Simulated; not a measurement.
# BP (F-43m): stress along the axis against strain, fitted and tested on a withheld row

System: BP (F-43m), 1 B and 1 P in the cell. From the study “BP (F-43m): modes against uniaxial strain along [110]”.

Method: DFT PBE, scalar-relativistic, plane waves, PAW; PAW set soft_1. Settings shared by all rows: cutoff 420 eV. Only the zone centre was solved, so an instability at another wavevector cannot show here.

Stress is positive in compression; energies are extrapolated to zero smearing, and E0 is that at rest; the edges not held and the atoms are relaxed in each cell.

The table, with one value held back:

```tsv
strain (%)	stress along the axis (GPa)
-4	?
-3	12.24
-2	7.94
-1	3.86
0	0.01
1	-3.64
2	-7.08
3	-10.33
4	-13.38
```

**Question.** Fit the rows given and predict the stress along the axis at strain = -4 %.

**Law.** Hooke's law makes the stress proportional to the strain at first, and higher-order elasticity bends the line, so a cubic is fitted; stress is positive in compression. In symbols, σ = c0 + c1 x + c2 x² + c3 x³, x in %, with stress along the axis in GPa.

**Fit.** Least squares on 8 rows gives c0 = 0.0065584, c1 = -3.7506, c2 = 0.10555 and c3 = -0.0011616.

```tsv
strain (%)	computed	fit	computed − fit
-3	12.24	12.240	0.000
-2	7.94	7.939	0.001
-1	3.86	3.864	-0.004
0	0.01	0.007	0.003
1	-3.64	-3.640	0.000
2	-7.08	-7.082	0.002
3	-10.33	-10.327	-0.003
4	-13.38	-13.381	0.001
```

The slope at zero strain gives a Young’s modulus of −100 c1 = 375 GPa along [110].

**Prediction.** At strain = -4 % the law predicts 16.772 GPa. The computed value is 16.76 GPa, 0.012 below the prediction (0.1 % of it). The row lies beyond the fitted rows, so this is an extrapolation. The miss is 5.2 times the rms residual of the fit, 0.002.

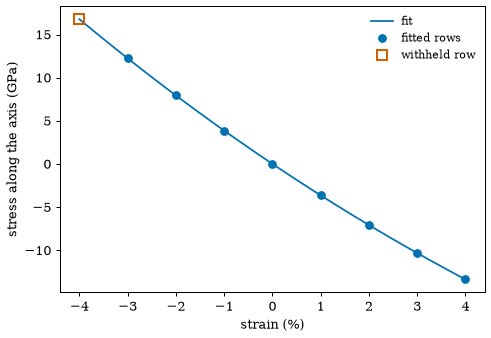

The rows, the fitted law and the withheld row.

Wall times in the study that this comes from, which may hold more runs than are used here (PBE, BP, 2 atoms, cutoff 420 eV), all on 4 threads of Arm Neoverse V2, shared host:

| run | k-mesh | runs | wall time |
| --- | --- | --- | --- |
| cell relaxation | 10×10×10 | 1 | 1.4 s |
| cell relaxation | 12×12×12 | 9 | 1.1 to 8.9 s each |
| DFPT phonons | 12×12×12 | 9 | 7.6 to 9 s each |

[Logs are printed without paths, hosts, clocks, repeated set-up lines and the standing remarks that a program may print on its own settings, such as how far it seeks lower states.]

[Hosts, paths, dates, database ids (printed as entryN), source tags and the programs' standing remarks are cut or masked in the printed files.]
